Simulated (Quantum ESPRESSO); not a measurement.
# The (111) face of fcc Sr (6-atom slab): surface electronic structure, part 3 of 4

Wanted: the bands by layer, the work function or ionisation potential, and valence spectra of the (111) face of fcc Sr (6-atom slab).

Quantum ESPRESSO 7.5; DFT, PBEsol, plane waves, ultrasoft GBRV pseudopotentials, scalar-relativistic.

So far, work function, upper face (eV): step 4 (planar potential and vacuum level) 2.60.

## Step 5: Bands by layer

The bands are solved at chosen points on the fixed potential, and their plane-wave coefficients give each state's share by layer.

Contents of bands.in:

```
&control
  calculation = 'bands'
  prefix = 'pes'
  outdir = './tmp'
  pseudo_dir = './pp'
  verbosity = 'high'
/
&system
  ibrav = 0
  nat = 6
  ntyp = 1
  ecutwfc = 40.0
  ecutrho = 200.0
  occupations = 'smearing'
  nbnd = 48
  smearing = 'fd'
  degauss = 0.00367
/
&electrons
  conv_thr = 3.6e-08
  mixing_beta = 0.3
  electron_maxstep = 120
  mixing_mode = 'local-TF'
  diago_full_acc = .true.
/
ATOMIC_SPECIES
Sr 87.6200 sr_pbesol_v1.uspp.F.UPF
CELL_PARAMETERS angstrom
 4.302532440 0.000000000 0.000000000
 2.151266220 3.726100660 0.000000000
 0.000000000 0.000000000 30.565014080
ATOMIC_POSITIONS crystal
Sr 0.000000000 0.000000000 0.775954080
Sr 0.333333330 0.333333330 0.667888750
Sr 0.666666670 0.666666670 0.557467710
Sr 1.000000000 0.000000000 0.442532290
Sr 0.333333330 0.333333330 0.332111250
Sr 0.666666670 0.666666670 0.224045920
K_POINTS crystal
48
 -0.33333333 0.33333333 0.00000000 1
 -0.36666667 0.31666667 0.00000000 1
 -0.40000000 0.30000000 0.00000000 1
 -0.43333333 0.28333333 0.00000000 1
 -0.46666667 0.26666667 0.00000000 1
 0.50000000 0.25000000 0.00000000 1
 ! [... 40 more points ...]
 -0.36666667 0.26666667 0.00000000 1
 -0.35000000 0.30000000 0.00000000 1
```

Started as:

```bash
OMP_NUM_THREADS=1 mpirun -n 4 pw.x -nk 4 -in bands.in > bands.out
```

The program printed:

```text
[banner, memory and clock lines left out]
Program PWSCF v.7.5 starts

          URL

     Atomic positions and unit cell read from directory:
     ./tmp/pes.save/

     Message from routine setup:
     using ibrav=0 with symmetry is DISCOURAGED, use correct ibrav instead

     G-vector sticks info

     bravais-lattice index     =            0
     lattice parameter (alat)  =       8.1306  a.u.
     unit-cell volume          =    3306.7392 (a.u.)^3
     number of atoms/cell      =            6
     number of atomic types    =            1
     number of electrons       =        60.00
     number of Kohn-Sham states=           48
     kinetic-energy cutoff     =      40.0000  Ry
     charge density cutoff     =     200.0000  Ry
     Exchange-correlation= SLA  PW   PSX  PSC
                           (   1   4  10   8   0   0   0)

     celldm(1)=   8.130608  celldm(2)=   0.000000  celldm(3)=   0.000000
     celldm(4)=   0.000000  celldm(5)=   0.000000  celldm(6)=   0.000000

     crystal axes: (cart. coord. in units of alat)
               a(1) = (   1.000000   0.000000   0.000000 )
               a(2) = (   0.500000   0.866025   0.000000 )
               a(3) = (   0.000000   0.000000   7.103959 )

     reciprocal axes: (cart. coord. in units 2 pi/alat)
               b(1) = (  1.000000 -0.577351  0.000000 )
               b(2) = (  0.000000  1.154701  0.000000 )
               b(3) = (  0.000000  0.000000  0.140767 )

     PseudoPot. # 1 for Sr read from file:
     ./pp/sr_pbesol_v1.uspp.F.UPF
     Pseudo is Ultrasoft + core correction, Zval = 10.0
     Generated by new atomic code, or converted to UPF format
     Using radial grid of  883 points,  6 beta functions with:
                l(1) =   0
                l(2) =   0
                l(3) =   1
                l(4) =   1
                l(5) =   2
                l(6) =   2
     Q(r) pseudized with  6 coefficients,  rinner =    1.400   1.400   1.400
                                                       1.400   1.400

     atomic species   valence    mass     pseudopotential
     Sr               10.00    87.62000     Sr( 1.00)

     12 Sym. Ops., with inversion, found ( 6 have fractional translation)

                                    s                        frac. trans.

      isym =  1     identity

 cryst.   s( 1) = (     1          0          0      )
                  (     0          1          0      )
                  (     0          0          1      )

 cart.    s( 1) = (  1.0000000  0.0000000  0.0000000 )
                  (  0.0000000  1.0000000  0.0000000 )
                  (  0.0000000  0.0000000  1.0000000 )

      isym =  2     180 deg rotation - cart. axis [1,0,0]

 cryst.   s( 2) = (     1          0          0      )    f =(  0.3333333 )
                  (     1         -1          0      )       (  0.3333333 )
                  (     0          0         -1      )       (  0.0000000 )

 cart.    s( 2) = (  1.0000000  0.0000000  0.0000000 )    f =(  0.5000000 )
                  (  0.0000000 -1.0000000  0.0000000 )       (  0.2886750 )
                  (  0.0000000  0.0000000 -1.0000000 )       (  0.0000000 )

      isym =  3     120 deg rotation - cryst. axis [0,0,1]

 cryst.   s( 3) = (    -1          1          0      )
                  (    -1          0          0      )
                  (     0          0          1      )

 cart.    s( 3) = ( -0.5000000 -0.8660258  0.0000000 )
                  (  0.8660250 -0.5000000  0.0000000 )
                  (  0.0000000  0.0000000  1.0000000 )

      isym =  4     120 deg rotation - cryst. axis [0,0,-1]

 cryst.   s( 4) = (     0         -1          0      )
                  (     1         -1          0      )
                  (     0          0          1      )

 cart.    s( 4) = ( -0.5000000  0.8660258  0.0000000 )
                  ( -0.8660250 -0.5000000  0.0000000 )
                  (  0.0000000  0.0000000  1.0000000 )

      isym =  5     180 deg rotation - cryst. axis [0,1,0]

 cryst.   s( 5) = (     0         -1          0      )    f =(  0.3333333 )
                  (    -1          0          0      )       (  0.3333333 )
                  (     0          0         -1      )       (  0.0000000 )

 cart.    s( 5) = ( -0.5000000 -0.8660258  0.0000000 )    f =(  0.5000000 )
                  ( -0.8660250  0.5000000  0.0000000 )       (  0.2886750 )
                  (  0.0000000  0.0000000 -1.0000000 )       (  0.0000000 )

      isym =  6     180 deg rotation - cryst. axis [1,1,0]

 cryst.   s( 6) = (    -1          1          0      )    f =(  0.3333333 )
                  (     0          1          0      )       (  0.3333333 )
                  (     0          0         -1      )       (  0.0000000 )

 cart.    s( 6) = ( -0.5000000  0.8660258  0.0000000 )    f =(  0.5000000 )
                  (  0.8660250  0.5000000  0.0000000 )       (  0.2886750 )
                  (  0.0000000  0.0000000 -1.0000000 )       (  0.0000000 )

      isym =  7     inversion

 cryst.   s( 7) = (    -1          0          0      )    f =(  0.3333333 )
                  (     0         -1          0      )       (  0.3333333 )
                  (     0          0         -1      )       (  0.0000000 )

 cart.    s( 7) = ( -1.0000000  0.0000000  0.0000000 )    f =(  0.5000000 )
                  (  0.0000000 -1.0000000  0.0000000 )       (  0.2886750 )
                  (  0.0000000  0.0000000 -1.0000000 )       (  0.0000000 )

      isym =  8     inv. 180 deg rotation - cart. axis [1,0,0]

 cryst.   s( 8) = (    -1          0          0      )
                  (    -1          1          0      )
                  (     0          0          1      )

 cart.    s( 8) = ( -1.0000000  0.0000000  0.0000000 )
                  (  0.0000000  1.0000000  0.0000000 )
                  (  0.0000000  0.0000000  1.0000000 )

      isym =  9     inv. 120 deg rotation - cryst. axis [0,0,1]

 cryst.   s( 9) = (     1         -1          0      )    f =(  0.3333333 )
                  (     1          0          0      )       (  0.3333333 )
                  (     0          0         -1      )       (  0.0000000 )

 cart.    s( 9) = (  0.5000000  0.8660258  0.0000000 )    f =(  0.5000000 )
                  ( -0.8660250  0.5000000  0.0000000 )       (  0.2886750 )
                  (  0.0000000  0.0000000 -1.0000000 )       (  0.0000000 )

      isym = 10     inv. 120 deg rotation - cryst. axis [0,0,-1]

 cryst.   s(10) = (     0          1          0      )    f =(  0.3333333 )
                  (    -1          1          0      )       (  0.3333333 )
                  (     0          0         -1      )       (  0.0000000 )

[...]
Dense  grid:   157953 G-vectors     FFT dimensions: (  45,  45, 270)

     Smooth grid:   113153 G-vectors     FFT dimensions: (  36,  36, 240)

     Dynamical RAM for                 wfc:      10.35 MB

     Dynamical RAM for     wfc (w. buffer):      10.35 MB

     Dynamical RAM for           str. fact:       2.41 MB

     Dynamical RAM for           local pot:       0.00 MB

     Dynamical RAM for          nlocal pot:      23.28 MB

     Dynamical RAM for                qrad:       1.14 MB

     Dynamical RAM for          rho,v,vnew:      19.74 MB

     Dynamical RAM for           G-vectors:       9.90 MB

     Dynamical RAM for          h,s,v(r/c):       0.42 MB

     Dynamical RAM for          <psi|beta>:       0.08 MB

     Dynamical RAM for                 psi:      20.69 MB

     Dynamical RAM for                hpsi:      20.69 MB

     Dynamical RAM for                spsi:      20.69 MB

     Dynamical RAM for      wfcinit/wfcrot:      20.75 MB

     Dynamical RAM for           addusdens:     117.50 MB

     Check: negative core charge=   -0.000001

     The potential is recalculated from file :
     ./tmp/pes.save/charge-density

     negative rho (up, down):  4.004E-01 0.000E+00
     Starting wfcs are   78 randomized atomic wfcs

     Band Structure Calculation
     Davidson diagonalization with overlap

     Computing kpt #:     1  of    12 on this pool

     Computing kpt #:     2  of    12 on this pool

     Computing kpt #:     3  of    12 on this pool

     Computing kpt #:     4  of    12 on this pool

     Computing kpt #:     5  of    12 on this pool

     Computing kpt #:     6  of    12 on this pool

     Computing kpt #:     7  of    12 on this pool

     Computing kpt #:     8  of    12 on this pool

     Computing kpt #:     9  of    12 on this pool

     Computing kpt #:    10  of    12 on this pool

     Computing kpt #:    11  of    12 on this pool

     Computing kpt #:    12  of    12 on this pool

     ethr =  6.00E-11,  avg # of iterations = 56.2

     End of band structure calculation

          k =-0.3333 0.5774 0.0000 ( 14088 PWs)   bands (ev):

   -34.2135 -34.2135 -33.8877 -33.8877 -33.7911 -33.7911 -16.2645 -16.2645
   -16.2132 -16.2132 -16.2096 -16.2096 -15.9390 -15.9387 -15.9387 -15.9143
   -15.8899 -15.8899 -15.8169 -15.8169 -15.8070 -15.8070 -15.7971 -15.7950
     2.3864   2.4444   2.4444   2.4467   2.5619   2.5619   2.7344   2.7344
     2.7529   2.9785   2.9785   3.1916   3.3258   3.4972   3.4972   3.6237
     3.6237   3.8522   3.8955   5.1710   5.1710   5.5085   5.6587   5.6587

          k =-0.3667 0.5774 0.0000 ( 14110 PWs)   bands (ev):

   -34.2135 -34.2135 -33.8879 -33.8876 -33.7911 -33.7911 -16.2646 -16.2646
   -16.2182 -16.2182 -16.2039 -16.2039 -15.9444 -15.9403 -15.9329 -15.9123
   -15.8919 -15.8876 -15.8202 -15.8167 -15.8063 -15.8030 -15.7969 -15.7949
     2.2242   2.3119   2.4863   2.5318   2.5666   2.6114   2.6171   2.7693
     2.8250   2.9388   3.0573   3.2113   3.3015   3.5107   3.5198   3.5944
     3.6132   3.8858   3.9252   5.1692   5.1846   5.4793   5.6376   5.6783

          k =-0.4000 0.5774 0.0000 ( 14134 PWs)   bands (ev):

   -34.2137 -34.2137 -33.8883 -33.8875 -33.7912 -33.7912 -16.2649 -16.2649
   -16.2231 -16.2231 -16.1965 -16.1965 -15.9487 -15.9437 -15.9279 -15.9077
   -15.8932 -15.8849 -15.8230 -15.8194 -15.8017 -15.7984 -15.7962 -15.7942
     2.0037   2.1074   2.3481   2.5798   2.6074   2.6406   2.6596   2.7212
[...]
k =-0.4333 0.5774 0.0000 ( 14118 PWs)   bands (ev):

[...]
k =-0.4667 0.5774 0.0000 ( 14138 PWs)   bands (ev):

[...]
k = 0.5000 0.0000 0.0000 ( 14126 PWs)   bands (ev):

[...]
k = 0.4667-0.0000 0.0000 ( 14126 PWs)   bands (ev):

[...]
k = 0.4333 0.0000 0.0000 ( 14114 PWs)   bands (ev):

[...]
k = 0.4000-0.0000 0.0000 ( 14108 PWs)   bands (ev):

[...]
k = 0.3667-0.0000 0.0000 ( 14108 PWs)   bands (ev):

[...]
k = 0.3333 0.0000 0.0000 ( 14110 PWs)   bands (ev):

[...]
k = 0.3000 0.0000 0.0000 ( 14118 PWs)   bands (ev):

[...]
k = 0.2667-0.0000 0.0000 ( 14110 PWs)   bands (ev):

[...]
k = 0.2333 0.0000 0.0000 ( 14114 PWs)   bands (ev):

[...]
k = 0.2000-0.0000 0.0000 ( 14100 PWs)   bands (ev):

[...]
k = 0.1667-0.0000 0.0000 ( 14087 PWs)   bands (ev):

[...]
k = 0.1333 0.0000 0.0000 ( 14097 PWs)   bands (ev):

[...]
k = 0.1000-0.0000 0.0000 ( 14095 PWs)   bands (ev):

[...]
k = 0.0667-0.0000 0.0000 ( 14127 PWs)   bands (ev):

[...]
k = 0.0333 0.0000 0.0000 ( 14127 PWs)   bands (ev):

[...]
k = 0.0000 0.0000 0.0000 ( 14127 PWs)   bands (ev):

[...]
k = 0.0278-0.0160 0.0000 ( 14131 PWs)   bands (ev):

[...]
k = 0.0556-0.0321 0.0000 ( 14121 PWs)   bands (ev):

[...]
k = 0.0833-0.0481 0.0000 ( 14101 PWs)   bands (ev):

[...]
k = 0.1111-0.0642 0.0000 ( 14074 PWs)   bands (ev):

[...]
k = 0.1389-0.0802 0.0000 ( 14092 PWs)   bands (ev):

[...]
k = 0.1667-0.0962 0.0000 ( 14072 PWs)   bands (ev):

[...]
k = 0.1944-0.1123 0.0000 ( 14078 PWs)   bands (ev):

[...]
k = 0.2222-0.1283 0.0000 ( 14126 PWs)   bands (ev):

[...]
k = 0.2500-0.1443 0.0000 ( 14128 PWs)   bands (ev):

[...]
k = 0.2778-0.1604 0.0000 ( 14136 PWs)   bands (ev):

[...]
k = 0.3056-0.1764 0.0000 ( 14136 PWs)   bands (ev):

[...]
k = 0.3333-0.1925 0.0000 ( 14128 PWs)   bands (ev):

[...]
k = 0.3611-0.2085 0.0000 ( 14136 PWs)   bands (ev):

[...]
k = 0.3889-0.2245 0.0000 ( 14152 PWs)   bands (ev):

[...]
k = 0.4167-0.2406 0.0000 ( 14152 PWs)   bands (ev):

[...]
k = 0.4444-0.2566 0.0000 ( 14160 PWs)   bands (ev):

[...]
k = 0.4722-0.2726 0.0000 ( 14154 PWs)   bands (ev):

[...]
k = 0.5000-0.2887 0.0000 ( 14162 PWs)   bands (ev):

[...]
k =-0.4833 0.3175 0.0000 ( 14166 PWs)   bands (ev):

[...]
k =-0.4667 0.3464 0.0000 ( 14158 PWs)   bands (ev):

[...]
k =-0.4500 0.3753 0.0000 ( 14162 PWs)   bands (ev):

[...]
k =-0.4333 0.4041 0.0000 ( 14154 PWs)   bands (ev):

[...]
k =-0.4167 0.4330 0.0000 ( 14112 PWs)   bands (ev):

[...]
k =-0.4000 0.4619 0.0000 ( 14136 PWs)   bands (ev):

[...]
k =-0.3833 0.4907 0.0000 ( 14124 PWs)   bands (ev):

[...]
k =-0.3667 0.5196 0.0000 ( 14134 PWs)   bands (ev):

[...]
2.8375   3.0242   3.0996   3.2538   3.3364   3.4377   3.5274   3.5626
     3.7094   3.9429   3.9838   5.1900   5.1920   5.4568   5.6192   5.6590

          k =-0.3500 0.5485 0.0000 ( 14116 PWs)   bands (ev):

   -34.2135 -34.2135 -33.8879 -33.8876 -33.7911 -33.7911 -16.2646 -16.2646
   -16.2187 -16.2186 -16.2035 -16.2035 -15.9451 -15.9405 -15.9323 -15.9124
   -15.8916 -15.8877 -15.8206 -15.8170 -15.8059 -15.8028 -15.7969 -15.7950
     2.3038   2.3314   2.3851   2.4917   2.5896   2.5912   2.6734   2.7296
     2.8391   2.9669   3.0274   3.2341   3.2982   3.4620   3.5568   3.6006
     3.6176   3.8810   3.9223   5.1757   5.1795   5.4904   5.6326   5.6751

     XML data file, pseudopotentials, collected wavefunctions

                                        0.00s GPU  (     791 calls)
```

Run time: 2.2 min. Hardware: 4 MPI ranks of Intel Xeon Platinum 8488C (Sapphire Rapids), shared host.

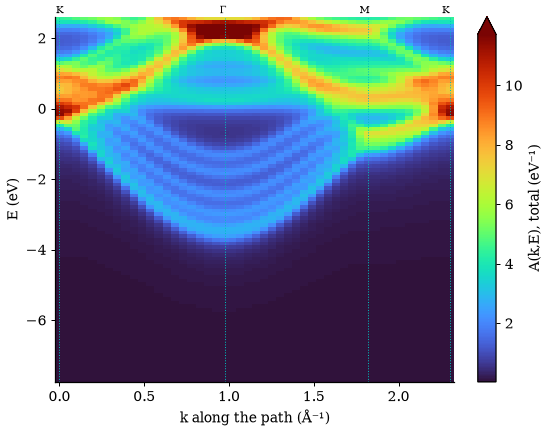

A(k,E), total over k along the path and E. Zero: Fermi level.

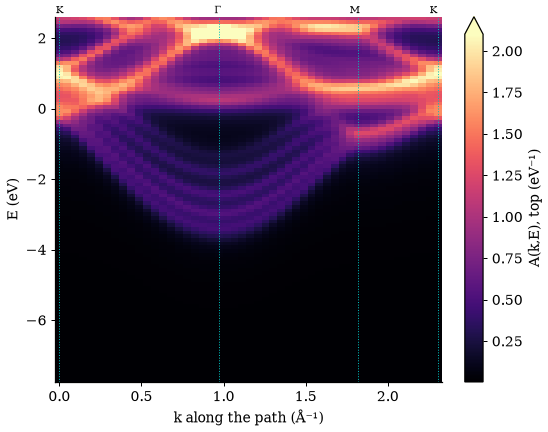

A(k,E), top over k along the path and E. Zero: Fermi level.

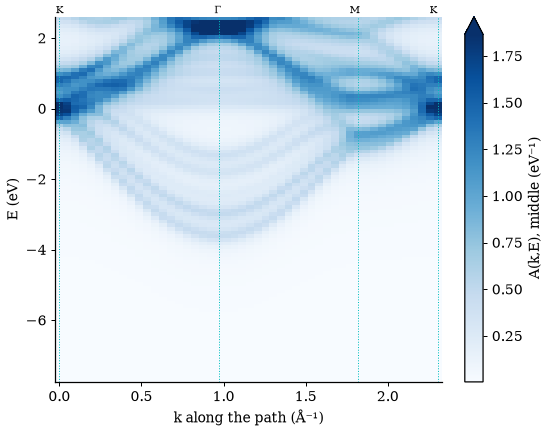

A(k,E), middle over k along the path and E. Zero: Fermi level.

Peaks of A(k,E) at the labelled points: for each region the eleven nearest the zero at most, each over 6 % of that point's highest, and the highest may be left out; weight and spread sum the levels within three half widths or 0.3 eV, so near peaks share levels. Peaks of the spectral function, the first 40 of 45 rows:

```tsv
point	weight on	E (eV)	A (1/eV)	weight near the peak	rms spread of levels (eV)
K	total	-0.14	11.56	11	0.202
K	total	0.88	8.794	10	0.309
K	total	2.54	4.404	5	0.221
K	top	-0.12	1.606	1.462	0.198
K	top	0.96	2.146	2.153	0.231
K	top	2.52	1.165	1.025	0.235
K	middle	0.08	2.084	2.066	0.276
K	middle	0.82	1.521	1.215	0.212
Γ	total	-3.44	2.802	3	0.266
Γ	total	-2.98	2.359	3	0.386
Γ	total	-2.44	2.178	2	0.261
Γ	total	-1.82	2.154	2	0.253
Γ	total	-1.32	2.063	2	0.253
Γ	total	0.26	3.72	3	0.165
Γ	total	1.04	2.922	3	0.364
Γ	total	1.48	3.422	3	0.409
Γ	total	2.26	16.13	13	0.123
Γ	top	-3.38	0.473	0.526	0.252
Γ	top	-2.98	0.541	0.684	0.375
Γ	top	-2.46	0.489	0.487	0.261
Γ	top	-1.82	0.389	0.282	0.242
Γ	top	-1.34	0.255	0.282	0.242
Γ	top	0.26	1.073	0.832	0.149
Γ	top	1.02	0.58	0.579	0.364
Γ	top	2.14	2.951	2.21	0.106
Γ	middle	-3.6	0.468	0.271	0.056
Γ	middle	-2.96	0.492	0.363	0.249
Γ	middle	-2.46	0.244	0.345	0.224
Γ	middle	-1.82	0.346	0.366	0.252
Γ	middle	-1.32	0.394	0.366	0.252
Γ	middle	0.54	0.426	0.498	0.346
Γ	middle	1.04	0.46	0.507	0.362
Γ	middle	1.46	0.52	0.437	0.371
Γ	middle	2.3	2.441	1.874	0.118
M	total	-0.72	6.964	6	0.185
M	total	0.32	7.753	7	0.197
M	total	1.04	5.003	5	0.29
M	total	2.24	7.484	7	0.238
M	top	-0.7	1.253	0.958	0.166
M	top	0.6	1.901	1.751	0.27
```

States with weight above 0.08 nearest the zero at K of the zone, within the window kept, -3.6 to 2.6 eV (levels that the program groups as degenerate share a row):

```tsv
E (eV)	weight, total	weight, top	weight, middle
-0.27	1.00	0.16	0.17
-0.21	2.00	0.14	0.45
-0.21	1.00	0.23	0.04
-0.10	2.00	0.27	0.07
0.08	2.00	0.29	0.42
0.10	1.00	0.14	0.53
0.32	2.00	0.24	0.10
0.53	1.00	0.24	0.09
0.67	1.00	0.21	0.20
0.84	2.00	0.29	0.56
```

States with weight above 0.08 nearest the zero at Γ of the zone, within the window kept, -3.6 to 2.6 eV (levels that the program groups as degenerate share a row):

```tsv
E (eV)	weight, total	weight, top	weight, middle
-1.82	1.00	0.18	0.16
-1.32	1.00	0.10	0.20
0.15	1.00	0.26	0.12
0.29	1.00	0.37	0.04
0.55	1.00	0.20	0.16
1.02	1.00	0.19	0.17
1.44	1.00	0.18	0.17
2.02	1.00	0.15	0.09
2.09	2.00	0.49	0.24
2.12	2.00	0.74	0.07
```

States with weight above 0.08 nearest the zero at M of the zone, within the window kept, -3.6 to 2.6 eV (levels that the program groups as degenerate share a row):

```tsv
E (eV)	weight, total	weight, top	weight, middle
-0.85	1.00	0.14	0.21
-0.71	1.00	0.15	0.26
-0.67	1.00	0.27	0.02
-0.66	1.00	0.17	0.14
0.05	1.00	0.08	0.29
0.13	1.00	0.21	0.07
0.26	1.00	0.21	0.09
0.35	2.00	0.11	0.51
0.60	2.00	0.97	0.00
1.00	1.00	0.04	0.36
```

[end of part 3 of 4]

[Logs are printed without paths, hosts, clocks, repeated set-up lines and the standing remarks that a program may print on its own settings, such as how far it seeks lower states.]

[Hosts, paths, dates, database ids (printed as entryN), source tags and the programs' standing remarks are cut or masked in the printed files.]

[Maps of the electrostatic potential energy from the unnamed code leave out the sawtooth potential of an applied field or a dipole correction, so their vacuum need not be flat; work functions include it.]
